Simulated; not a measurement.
## The vacancy V_Th in ThSiO4 (I4_1/amd) at charge −3

Aim: the structure, spin and electronic states of V_Th in ThSiO4 (I4_1/amd) with charge −3. The model is a cell of 96 host atoms with 1 Th taken out.

Calculated with an electronic-structure code; plane-wave PAW DFT, PBEsol; relaxation and single points of a defect supercell at fixed charge in a uniform background.

**1. The structure**

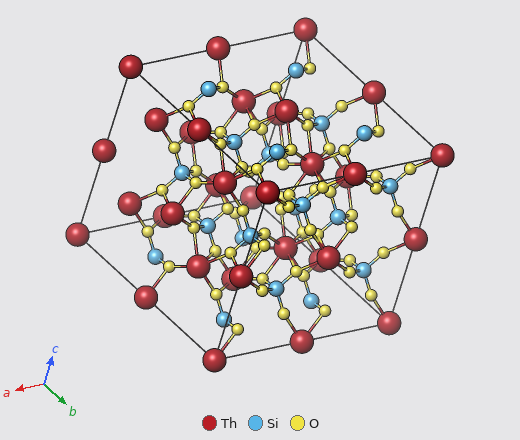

The starting structure, seen from a free direction (thorium red, silicon blue, oxygen yellow). Bonds to atoms that aren't drawn are left out. Some periodic images of atoms are drawn too.

The cell holds 95 atoms: 15 Th, 16 Si and 64 O. Its edges and angles: a = 11.891 Å, b = 11.891 Å, c = 11.891 Å, α = 106.3°, β = 106.3°, γ = 116.0°. It derives from ThSiO4 (space group I4_1/amd). Nearest the centre at fractional (0.750, 0.750, 0.500): O94 at 2.36 Å, O79 at 2.36 Å, O89 at 2.36 Å, O82 at 2.36 Å, O56 at 2.45 Å, O48 at 2.45 Å, O88 at 2.45 Å, O81 at 2.45 Å. The cell carries charge −3.

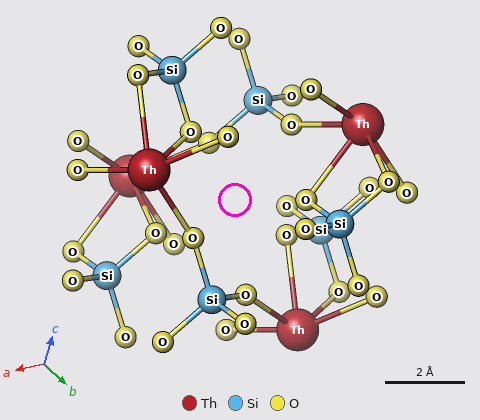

The atoms within 5 Å of the centre. A ring marks the centre wherever it is empty.

Screening for the image-charge correction: ε∞ = (3.70, 3.70, 3.93), ε0 = (13.49, 13.49, 12.00), from a response run on this crystal (DFPT, PBEsol) at that run's own cell.

The cell's shortest repeat is 11.9 Å.

The total moment is held at 1 μB.

**2. Relaxation, PBEsol**

Random displacements of about 0.05 Å break the site symmetry at the start, so that the relaxation can reach a distorted minimum if there is one. Forces are taken at the zone centre alone. The cell holds 3 electrons more than the neutral one, with a uniform background that keeps it neutral on the whole. The electron count is odd, so at least one spin is unpaired; this run locks the moment at 1 μB.

qm3_M1.relax/input.yaml reads:

```yaml
crystal:
  lattice:
    - [-3.56516472, 3.56516472, 3.15100378]
    - [3.56516472, -3.56516472, 3.15100378]
    - [3.56516472, 3.56516472, -3.15100378]
  atoms:
    - { symbol: Th, position: [0.5, 0.5, 0.0] }
    - { symbol: Th, position: [0.25, 0.75, 0.5] }
    - { symbol: Si, position: [0.0, 0.0, 0.0] }
    - { symbol: Si, position: [0.75, 0.25, 0.5] }
    - { symbol: O, position: [0.166937, 0.344175, 0.177237] }
    - { symbol: O, position: [0.7397, 0.416937, 0.322763] }
    - { symbol: O, position: [0.094175, 0.416937, 0.677237] }
    - { symbol: O, position: [0.166937, 0.9897, 0.822763] }
    - { symbol: O, position: [0.655825, 0.833063, 0.822763] }
    - { symbol: O, position: [0.583063, 0.2603, 0.677237] }
    - { symbol: O, position: [0.583063, 0.905825, 0.322763] }
    - { symbol: O, position: [0.0103, 0.833063, 0.177237] }
  supercell: [2, 2, 2]
  defects: [{ vacancy: 84 }]
total_charge: -3
basis:
  ecutwfc: 420
  xc_grid: 2
hamiltonian:
  xc: pbesol
  pseudopotentials: { kind: paw, paw: { folder: soft_1 }, xc_functional: pbe }
kpoints:
  mp_grid: { grid: [1, 1, 1] }
magnetization:
  spin_polarized: true
  initial_magnetization: 1
  spin_locking: { lock_magnetization: hard }
scf:
  occupations: { method: fixed }
  max_iter: 60
output:
  forces: true
  charged_corrections:
    epsilon: [3.7, 3.7, 3.93]
    static_epsilon: [13.49, 13.49, 12.0]
    defect_position: [0.75, 0.75, 0.5]
relax:
  f_tol: 0.02
  max_steps: 60
  random_displacement: { amplitude: 0.05, seed: 3244 }
checkpoint:
  write: "../qm3_M1.relax.run"
  compress: false
  write_wavefunctions: true
  write_every: 100000
```

Command:

```bash
> dft run input.yaml --threads 4 --pin off --max-ram 17899MiB --backend cpu --events-out ev --progress --plain --runs-dir out
```

Numbers of over 12 decimals in the logs are rounded to 6 here.

Log:

```text
[... repeated set-up lines and file paths are left out, and long positions are rounded to six places ...]
Engine: dft, aarch64-unknown-linux-gnu
Pseudopotentials: kind: paw
Pseudopotential: Th, paw, valence charge 12, recommended cutoff 420 eV (normal), soft_1/Th.paw
Pseudopotential: Si, paw, valence charge 4, recommended cutoff 420 eV (normal), soft_1/Si.paw
Pseudopotential: O, paw, valence charge 6, recommended cutoff 420 eV (normal), soft_1/O.paw
Functional definition: PBEsol
  exchange = pbesol_x
  correlation = pbesol_c
Crystal: 95 atoms, lattice volume = 1281.617 Å³
Basis set: ecut = 420 eV, 25017 PW (Γ), exchange–correlation on 160×160×160 points (8 copies of the dense FFT grid, shifted against one another)
Bands: 411, of which v1, the nominal top of the filled ones, is band 316 counted from 1 (315 counted from 0)
Symmetry: 1 space group operations
k-points: 1
Non-local potential: Th, projectors of the file, l = 0: 3, l = 1: 2, l = 2: 2, l = 3: 3
Non-local potential: Si, projectors of the file, l = 0: 2, l = 1: 2, l = 2: 1
Non-local potential: O, projectors of the file, l = 0: 2, l = 1: 2, l = 2: 1
PAW form: soft (Blöchl's): semilocal exchange-correlation on the pseudo side does not see the compensation charge
PAW frozen core: Th, regenerated for the run's functional, and the local potential with it (the file was generated under x = pbe(κ = 0.804, μ = 0.219515), c = pbe(β = 0.066725))
PAW frozen core: Si, regenerated for the run's functional, and the local potential with it (the file was generated under x = pbe(κ = 0.804, μ = 0.219515), c = pbe(β = 0.066725))
PAW frozen core: O, regenerated for the run's functional, and the local potential with it (the file was generated under x = pbe(κ = 0.804, μ = 0.219515), c = pbe(β = 0.066725))
PAW one-centre angular grid: Th, 590 points (default); XC on 64 Gauss nodes
PAW one-centre angular grid: Si, 110 points (default); XC on 64 Gauss nodes
PAW one-centre angular grid: O, 110 points (default); XC on 64 Gauss nodes
Initial density: superposition of atomic densities (chi_scale 0.1, normalization cell, long waves kept (reshape's long-wave potential 0.46 eV rms))
Starting moments: Σ|m| = 1 μB on 95 of 95 sites
Initial wavefunctions: pseudopotential atomic-orbital guess
Functional: x = pbesol(κ = 0.804, μ = 0.123457), c = pbesol(β = 0.046)
SCF iter   1: F=—  HF=-241903.151235 eV  |F-HF|=—  |Δ(HF+E_count)|=         —  Δρ=3.36e-2 (↑3.12e-2 ↓3.36e-2)  dr2=9.54e1  dr2_m=3.13e-1  M=1.000 μB ∫|m|=1.068 μB  β_m=0.30  ethr=3.10e-3  ⟨swp⟩=4.0  Hψ=2686  notcnv=0  defer=168
preconditioner: auto → Resta (q_TF=auto, 2.424 Å⁻¹)  ε∞=5.8  [insulator: Δε(μ)=0.025 eV  Ē_g=11.572 eV  n_scr=296 (ndim 8)  ℏωp=25.4 eV  f_vac=0.003  ε∞_Penn≈5.8]
spin=Collinear: Resta preconditioning applied to the charge; magnetization (m = ρ↑ − ρ↓) channel mixes plain (no charge-response kernel on spin).
SCF iter   2: F=—  HF=-241890.667369 eV  |F-HF|=—  |Δ(HF+E_count)|=    1.25e1  Δρ=2.51e-2 (↑2.22e-2 ↓2.51e-2)  dr2=4.45e1  dr2_m=4.15e-1  M=1.000 μB ∫|m|=1.099 μB  β_m=0.54  ethr=3.10e-3  ⟨swp⟩=3.0  Hψ=1251  notcnv=0  defer=180
SCF iter   3: F=—  HF=-241885.681177 eV  |F-HF|=—  |Δ(HF+E_count)|=    4.99e0  Δρ=3.16e-2 (↑1.76e-2 ↓3.16e-2)  dr2=3.36e1  dr2_m=9.40e-1  M=1.000 μB ∫|m|=1.201 μB  β_m=0.45  ethr=3.10e-3  ⟨swp⟩=5.0  Hψ=1830  notcnv=0  defer=184
SCF iter   4: F=—  HF=-241881.266382 eV  |F-HF|=—  |Δ(HF+E_count)|=    4.41e0  Δρ=1.95e-2 (↑5.22e-3 ↓1.95e-2)  dr2=8.84e0  dr2_m=8.81e-1  M=1.000 μB ∫|m|=1.281 μB  β_m=0.52  ethr=3.10e-3  ⟨swp⟩=5.0  Hψ=1403  notcnv=0  defer=183
SCF iter   5: F=—  HF=-241880.489025 eV  |F-HF|=—  |Δ(HF+E_count)|=   7.77e-1  Δρ=1.63e-2 (↑4.66e-3 ↓1.63e-2)  dr2=5.70e0  dr2_m=6.61e-1  M=1.000 μB ∫|m|=1.194 μB  β_m=0.51  ethr=1.40e-3  ⟨swp⟩=3.0  Hψ=1339  notcnv=0  defer=186
SCF iter   6: F=—  HF=-241880.307905 eV  |F-HF|=—  |Δ(HF+E_count)|=   1.81e-1  Δρ=8.02e-3 (↑2.68e-3 ↓8.02e-3)  dr2=1.56e0  dr2_m=1.89e-1  M=1.000 μB ∫|m|=1.151 μB  β_m=0.59  ethr=9.03e-4  ⟨swp⟩=2.5  Hψ=1232  notcnv=0  defer=186
SCF iter   7: F=—  HF=-241880.373858 eV  |F-HF|=—  |Δ(HF+E_count)|=   6.60e-2  Δρ=9.53e-3 (↑1.29e-3 ↓9.53e-3)  dr2=1.87e0  dr2_m=2.54e-1  M=1.000 μB ∫|m|=1.175 μB  β_m=0.58  ethr=2.47e-4  ⟨swp⟩=3.5  Hψ=1241  notcnv=0  defer=187
SCF iter   8: F=—  HF=-241880.308645 eV  |F-HF|=—  |Δ(HF+E_count)|=   6.52e-2  Δρ=3.42e-3 (↑1.38e-3 ↓3.42e-3)  dr2=2.93e-1  dr2_m=2.61e-2  M=1.000 μB ∫|m|=1.117 μB  β_m=0.53  ethr=2.47e-4  ⟨swp⟩=2.0  Hψ=1002  notcnv=0  defer=185
SCF iter   9: F=—  HF=-241880.301267 eV  |F-HF|=—  |Δ(HF+E_count)|=   7.38e-3  Δρ=6.47e-3 (↑6.73e-4 ↓6.47e-3)  dr2=8.73e-1  dr2_m=1.21e-1  M=1.000 μB ∫|m|=1.141 μB  β_m=0.55  ethr=4.64e-5  ⟨swp⟩=2.5  Hψ=1235  notcnv=0  defer=186  recentre
SCF iter  10: F=—  HF=-241880.427744 eV  |F-HF|=—  |Δ(HF+E_count)|=   1.26e-1  Δρ=1.03e-2 (↑7.87e-4 ↓1.03e-2)  dr2=2.20e0  dr2_m=2.98e-1  M=1.000 μB ∫|m|=1.188 μB  β_m=0.41  ethr=4.64e-5  ⟨swp⟩=4.0  Hψ=1157  notcnv=0  defer=187
SCF iter  11: F=—  HF=-241880.315680 eV  |F-HF|=—  |Δ(HF+E_count)|=   1.12e-1  Δρ=7.63e-3 (↑3.97e-4 ↓7.63e-3)  dr2=1.21e0  dr2_m=1.70e-1  M=1.000 μB ∫|m|=1.164 μB  β_m=0.45  ethr=4.64e-5  ⟨swp⟩=3.0  Hψ=1030  notcnv=0  defer=187
SCF iter  12: F=—  HF=-241880.290869 eV  |F-HF|=—  |Δ(HF+E_count)|=   2.48e-2  Δρ=4.16e-3 (↑1.84e-4 ↓4.16e-3)  dr2=3.29e-1  dr2_m=5.08e-2  M=1.000 μB ∫|m|=1.130 μB  β_m=0.41  ethr=4.64e-5  ⟨swp⟩=2.0  Hψ=672  notcnv=0  defer=182
SCF iter  13: F=—  HF=-241880.298245 eV  |F-HF|=—  |Δ(HF+E_count)|=   7.38e-3  Δρ=7.05e-3 (↑1.43e-4 ↓7.05e-3)  dr2=1.03e0  dr2_m=1.46e-1  M=1.000 μB ∫|m|=1.158 μB  β_m=0.35  ethr=4.64e-5  ⟨swp⟩=1.0  Hψ=745  notcnv=0  defer=183  recentre
SCF iter  14: F=—  HF=-241880.309889 eV  |F-HF|=—  |Δ(HF+E_count)|=   1.16e-2  Δρ=6.72e-3 (↑1.24e-4 ↓6.72e-3)  dr2=9.11e-1  dr2_m=1.32e-1  M=1.000 μB ∫|m|=1.160 μB  β_m=0.68  ethr=4.64e-5  ⟨swp⟩=2.0  Hψ=661  notcnv=0  defer=182
SCF iter  15: F=—  HF=-241880.293743 eV  |F-HF|=—  |Δ(HF+E_count)|=   1.61e-2  Δρ=4.83e-3 (↑1.42e-4 ↓4.83e-3)  dr2=4.66e-1  dr2_m=6.78e-2  M=1.000 μB ∫|m|=1.141 μB  β_m=0.52  ethr=4.64e-5  ⟨swp⟩=2.0  Hψ=648  notcnv=0  defer=181
SCF iter  16: F=—  HF=-241880.292368 eV  |F-HF|=—  |Δ(HF+E_count)|=   1.37e-3  Δρ=4.72e-3 (↑9.15e-5 ↓4.72e-3)  dr2=4.44e-1  dr2_m=6.55e-2  M=1.000 μB ∫|m|=1.139 μB  β_m=0.65  ethr=4.64e-5  ⟨swp⟩=1.0  Hψ=745  notcnv=0  defer=180
SCF iter  17: F=—  HF=-241880.290730 eV  |F-HF|=—  |Δ(HF+E_count)|=   1.64e-3  Δρ=4.70e-3 (↑5.37e-5 ↓4.70e-3)  dr2=4.30e-1  dr2_m=6.49e-2  M=1.000 μB ∫|m|=1.132 μB  β_m=0.53  ethr=4.64e-5  ⟨swp⟩=1.0  Hψ=646  notcnv=0  defer=180
[...]
relax step   1: F+E_penalty+E_count = -241880.29079265 eV  Δ(F+E_penalty+E_count) = +0.000e0 eV  max|allowed force component| = 4.765e0 eV/Å  Δτ_max = 0.0000 Å  (31 SCF iters, dr2 threshold 1.00e-5 eV, accepted)
[... the SCF cycles and remarks between the steps are left out from here to the last step ...]
relax step   2: F+E_penalty+E_count = -241884.43993979 eV  Δ(F+E_penalty+E_count) = -4.149e0 eV  max|allowed force component| = 2.223e0 eV/Å  Δτ_max = 0.1950 Å  (40 SCF iters, dr2 threshold 1.00e-4 eV, accepted)
relax step   3: F+E_penalty+E_count = -241885.87626993 eV  Δ(F+E_penalty+E_count) = -1.436e0 eV  max|allowed force component| = 3.660e-1 eV/Å  Δτ_max = 0.1858 Å  (28 SCF iters, dr2 threshold 1.00e-4 eV, accepted)
relax step   4: F+E_penalty+E_count = -241885.92885644 eV  Δ(F+E_penalty+E_count) = -5.259e-2 eV  max|allowed force component| = 1.813e-1 eV/Å  Δτ_max = 0.0628 Å  (19 SCF iters, dr2 threshold 8.37e-6 eV, accepted)
relax step   5: F+E_penalty+E_count = -241885.93972957 eV  Δ(F+E_penalty+E_count) = -1.087e-2 eV  max|allowed force component| = 1.036e-1 eV/Å  Δτ_max = 0.0228 Å  (45 SCF iters, dr2 threshold 2.05e-6 eV, accepted)
relax step   6: F+E_penalty+E_count = -241885.94247645 eV  Δ(F+E_penalty+E_count) = -2.747e-3 eV  max|allowed force component| = 5.216e-2 eV/Å  Δτ_max = 0.0140 Å  (14 SCF iters, dr2 threshold 2.63e-6 eV, accepted)
relax step   7: F+E_penalty+E_count = -241885.94302322 eV  Δ(F+E_penalty+E_count) = -5.468e-4 eV  max|allowed force component| = 7.844e-3 eV/Å  Δτ_max = 0.0043 Å  (15 SCF iters, dr2 threshold 6.90e-7 eV, accepted)
iter 1 solved again at ethr=1.90e-12 eV; its pass at ethr=3.10e-3 eV (dr2=1.20e-8 eV) is discarded
SCF iter   1: F=—  HF=-241885.943023 eV  |F-HF|=—  |Δ(HF+E_count)|=         —  Δρ=8.06e-7 (↑2.25e-7 ↓8.06e-7)  dr2=1.48e-8  dr2_m=1.57e-9  M=1.000 μB ∫|m|=1.128 μB  β_m=0.30  ethr=1.90e-12  ⟨swp⟩=2.5  Hψ=2462  notcnv=0  defer=175
SCF iter   2: F=—  HF=-241885.943023 eV  |F-HF|=—  |Δ(HF+E_count)|=   3.79e-8  Δρ=2.57e-5 (↑1.78e-7 ↓2.57e-5)  dr2=1.28e-5  dr2_m=1.92e-6  M=1.000 μB ∫|m|=1.128 μB  β_m=0.16  ethr=1.90e-12  ⟨swp⟩=3.0  Hψ=1678  notcnv=0  recentre
iter 3 did not close the SCF: its close was put off for a magnetic moment that had not settled (scf_convergence_deferred on its scf_iter line)
SCF iter   3: F=-241885.943023 eV  HF=-241885.943023 eV  |F-HF|=6.91e-8  |Δ(HF+E_count)|=   3.78e-8  Δρ=2.00e-6 (↑1.60e-7 ↓2.00e-6)  dr2=8.11e-8  dr2_m=1.14e-8  M=1.000 μB ∫|m|=1.128 μB  β_m=0.12  ethr=1.90e-12  ⟨swp⟩=1.0  Hψ=1858  notcnv=0
SCF iter   4: F=-241885.943023 eV  HF=-241885.943023 eV  |F-HF|=2.12e-9  |Δ(HF+E_count)|=  2.04e-10  Δρ=4.24e-7 (↑1.04e-7 ↓4.24e-7)  dr2=3.17e-9  dr2_m=5.82e-10  M=1.000 μB ∫|m|=1.128 μB  ethr=1.90e-12  ⟨swp⟩=1.0  Hψ=1477  notcnv=0
SCF 8 converged in 4 iterations: F = -241885.943023 eV  dr2 = 3.17e-9
relax step   8: F+E_penalty+E_count = -241885.94302323 eV  Δ(F+E_penalty+E_count) = -9.459e-9 eV  max|allowed force component| = 7.835e-3 eV/Å  Δτ_max = 0.0000 Å  (4 SCF iters, accepted)
NSCF: frozen V_eff on 1 k-points
the band table was solved once a step of the walk had ended and its energy, with any forces and stress, was formed, with the checks that follow a solve (3756 applications of the Hamiltonian). They found nothing against the state; [...]
SCF converged after 4 iterations
Magnetization: 1.0000 μB (316.0000 up, 315.0000 down)
Absolute magnetization: 1.1308 μB (∫|ρ↑−ρ↓|, with the PAW one-centre terms)
Spin contamination: 0.0009 ħ² per cell (⟨S²⟩ above its minimum at these occupations)
Per-site moments (μB) at R_I (Å): [(-3.084250711340958e-5, 0.961670), (-1.4668807512974283e-5, 0.967881), (-1.3328571933262684e-6, 0.674723), [... 92 left out ...]
Free energy (F): -241885.943023 eV
Harris-Foulkes:  -241885.943023 eV  (|F-HF|=2.12e-9)
Internal energy: -241885.943023 eV  (E = F + TS)
E sigma→0 (E₀):  -241885.943023 eV
Fermi energy:    7.286576 (↑ 7.145414, ↓ 7.286576) eV
--- Per-component energies (eV) ---
  E_band       = -1025.556709
  E_kinetic    = 15007.369060
  E_local      = -31589.134156  (includes V_loc(G=0)·N_el)
  E_nonlocal   = 5986.675302
  E_hartree    = 11239.078476
  E_xc         = -14405.983089
  E_vxc        = -9358.913280  (∫ρ·V_xc dr)
  E_paw        = -193122.119910  (= ΣΔE_a)
  E_vpaw       = -3549.761291  (= ΣTr[D̂ρ^β])
  E_aug_tail   = 0.050440  (compensation charges beyond the density's cutoff)
  E_ewald      = -35006.699146
  E_core_change = 4.819999  (= ΣΔE_core)
  E_smearing   = -0.000000  (= −TS)
  E_closure    = -0.000000  (closes the sum)
  E_deformation_potential = -50.803250  (in the stress; not in F)
  Σ components = -241885.943023   (vs F -241885.943023, Δ=0.00e0)
--- Forces (eV/Å), atoms counted from 1 ---
  atom   1  Th     0.00187355    -0.00275068     0.00046632
  atom   2  Th     0.00137637     0.00133999    -0.00179754
  [... 12 atoms left out ...]
  atom  15  Si     0.00241798     0.00072205     0.00732961
  [... 32 atoms left out ...]
  atom  48  O     -0.00746801    -0.00337699    -0.00054528
  [... 7 atoms left out ...]
  atom  56  O      0.00573444     0.00102536    -0.00210460
  [... 22 atoms left out ...]
  atom  79  O      0.00191298    -0.00189853    -0.00098380
  [... 1 atom left out ...]
  atom  81  O      0.00577213     0.00703388     0.00421856
  atom  82  O     -0.00413722     0.00092974    -0.00056634
  [... 3 atoms left out ...]
  atom  86  Si     0.00219731     0.00104832    -0.00783597
  [... 1 atom left out ...]
  atom  88  O     -0.00616721    -0.00195518    -0.00093552
  atom  89  O     -0.00170795     0.00348872    -0.00100092
  [... 4 atoms left out ...]
  atom  94  O      0.00157701    -0.00342676     0.00256124
  [... 1 atom left out ...]
  max |Σ_I F_I| component: 4.77e-5 eV/Å
--- Charged-cell corrections in eV (Makov–Payne, q = -3.000 e, ε = [13.490, 13.490, 12.000]) ---
  F (periodic)     = -241885.943023  (uncorrected; the corrections below are reported, never added to it)
  E_corr1          = +1.327998  (monopole, q²α_M/2ε̄L, of the cell on which ε is isotropic)
  F Makov-Payne    = -241884.615025  (F + E_corr1; no measured alignment; for a localised charge, not one spread in a band: unchecked)
  no potential alignment in this run, which stands beside a crystal: run the host's input off dft write-host-input, and read the two finished runs by dft place-levels (neither reads a slab, a wire or a sheet, whose cell leaves a vacuum)
--- Band table (eV) ---
  k-point 0 ↑: bands = ["-29.5499", "-29.5446", "-29.5417", "-29.5367", [... 403 left out ...] "13.3236", "13.3241", "13.3254", "13.3423"]
  k-point 0 ↓: bands = ["-29.5499", "-29.5446", "-29.5417", "-29.5368", [... 403 left out ...] "13.3249", "13.3254", "13.3267", "13.3435"]
--- Relaxed structure (8 steps of the walk, 8 accepted, 0 SCFs on fresh bases) ---
  F+E_penalty+E_count = -241885.94302323 eV   max|allowed force component| = 7.835e-3 eV/Å
  atoms:
    - { symbol: Th, position: [0.250323, 0.248459, -0.000333] }
    - { symbol: Th, position: [0.122709, 0.372935, 0.249670] }
    [... 12 atoms left out ...]
    - { symbol: Si, position: [-8.499539622777719e-5, 2.5677898714299152e-5, 0.499561] }
    [... 32 atoms left out ...]
    - { symbol: O, position: [0.026924, 0.931696, 0.594523] }
    [... 7 atoms left out ...]
    - { symbol: O, position: [0.567169, 0.471799, 0.404794] }
    [... 22 atoms left out ...]
    - { symbol: O, position: [0.536060, 0.704834, 0.329359] }
    [... 1 atom left out ...]
    - { symbol: O, position: [0.836613, 0.932098, 0.404663] }
    - { symbol: O, position: [0.792490, 0.623773, 0.329482] }
    [... 3 atoms left out ...]
    - { symbol: Si, position: [0.498698, 0.498751, 0.499627] }
    [... 1 atom left out ...]
    - { symbol: O, position: [0.566538, 0.662036, 0.594512] }
    - { symbol: O, position: [0.874941, 0.706316, 0.669848] }
    [... 4 atoms left out ...]
    - { symbol: O, position: [0.793999, 0.962687, 0.669978] }
    [... 1 atom left out ...]
```

Wall time 5.1 min (4 threads of Arm Neoverse V2, shared host); peak memory 3.1 GiB; 20 min of CPU time.

Relaxation path:

| step | energy less that of the first step (eV) | largest force component (eV/Å) |
| --- | --- | --- |
| 1 | 0.0000 | 4.7647 |
| 2 | -4.1491 | 2.2233 |
| 3 | -5.5855 | 0.3660 |
| 4 | -5.6381 | 0.1813 |
| 5 | -5.6489 | 0.1036 |
| 6 | -5.6517 | 0.0522 |
| 7 | -5.6522 | 0.0078 |
| 8 | -5.6522 | 0.0078 |

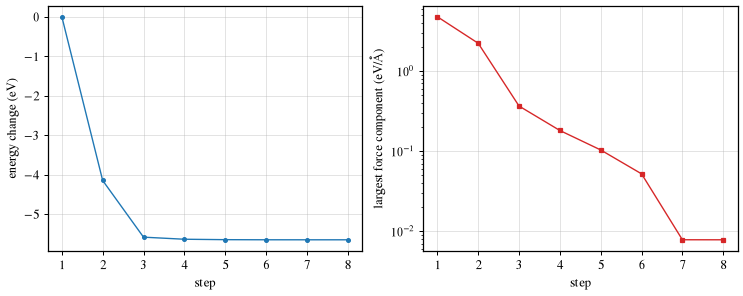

Energy and largest force along the relaxation.

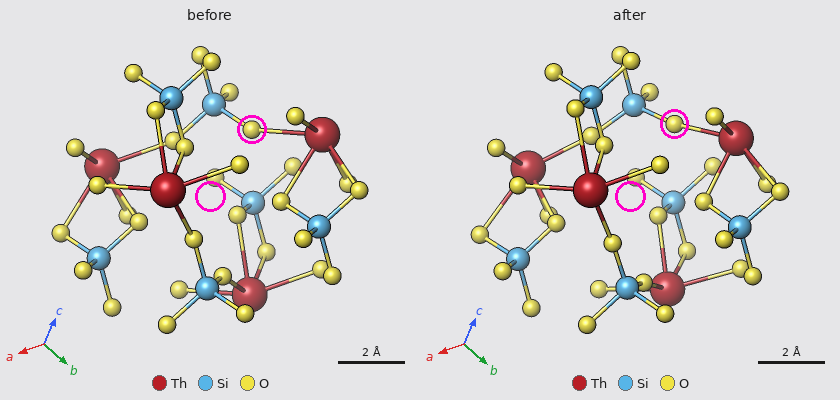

Before and after: the atoms that start within 5 Å of the centre. O88, which moves most, is ringed if it is among them. A ring with no atom in it marks the empty centre.

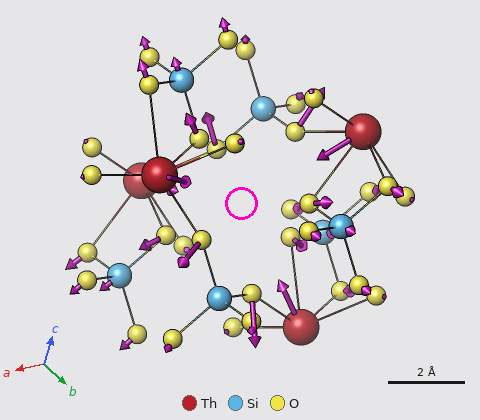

Displacements in the relaxation from the typed sites near the centre, exaggerated, the mean shift taken out; the longest in the cell stands for 0.22 Å. A ring marks the centre wherever it is empty.

The atoms that moved most (Å, from the sites as typed, ahead of the random displacement, the mean shift of all atoms taken out):

| atom | dx | dy | dz | length |
| --- | --- | --- | --- | --- |
| O88 | 0.093 | -0.004 | -0.202 | 0.222 |
| O81 | 0.003 | -0.094 | 0.201 | 0.222 |
| O48 | -0.003 | 0.092 | 0.201 | 0.221 |
| O56 | -0.093 | 0.004 | -0.201 | 0.221 |
| Th38 | 0.003 | -0.169 | -0.083 | 0.188 |
| Th50 | 0.168 | -0.002 | 0.083 | 0.187 |
| Th85 | -0.168 | 0.003 | 0.083 | 0.187 |
| Th74 | -0.003 | 0.167 | -0.083 | 0.186 |

The largest force component ends at 0.0078 eV/Å, within the tolerance of 0.02 eV/Å. The energy fell by 5.65 eV, counted from the randomly displaced start.

The atoms nearest to the centre after the run:

```
atom  distance (Å)
 O94         2.476
 O89         2.477
 O82         2.480
 O79         2.484
 O48         2.664
 O81         2.667
 O88         2.675
 O56         2.676
```

(Part 1 of 2 ends here.)

[Logs are printed without paths, hosts, clocks, repeated set-up lines and the standing remarks that a program may print on its own settings, such as how far it seeks lower states.]

[Hosts, paths, dates, database ids (printed as entryN), source tags and the programs' standing remarks are cut or masked in the printed files.]

[A defect's name tells the site on which it was built; relaxed atoms can leave that site.]

[For some hosts the program warned that the k-mesh of the response run may be too coarse for force constants and the static dielectric constant; such warnings are not shown here.]
